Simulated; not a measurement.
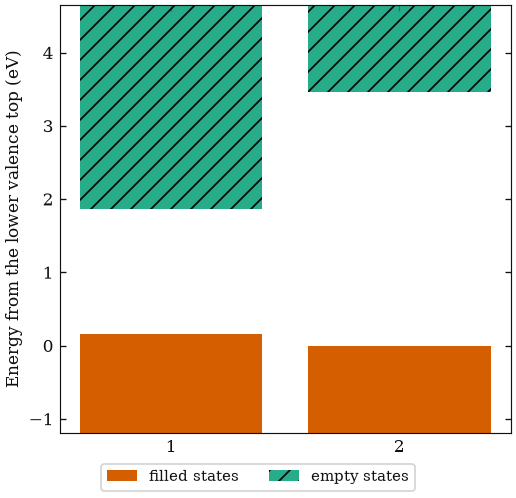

Band line-up at the interface of GaN(100) with a film of AlN(100) strained to its plane (in-plane strains 2.8 and 4.5 %); bulk band edges are aligned through the mean electrostatic potential of the relaxed stack. Computed with an electronic-structure code: DFT PBE, scalar-relativistic, plane waves, PAW.

Which column is which crystal?

1 is GaN and 2 is AlN. The gap of GaN is 1.71 eV and that of the strained AlN 3.45 eV.

What are the offsets and the type of line-up?

Going from GaN to AlN, the valence top moves by −0.15 eV and the conduction bottom by 1.59 eV. The line-up is type I (straddling): both edges of GaN lie inside the gap of AlN, so electrons and holes both collect in GaN.

Semilocal gaps are too small, which bears most on the conduction side.
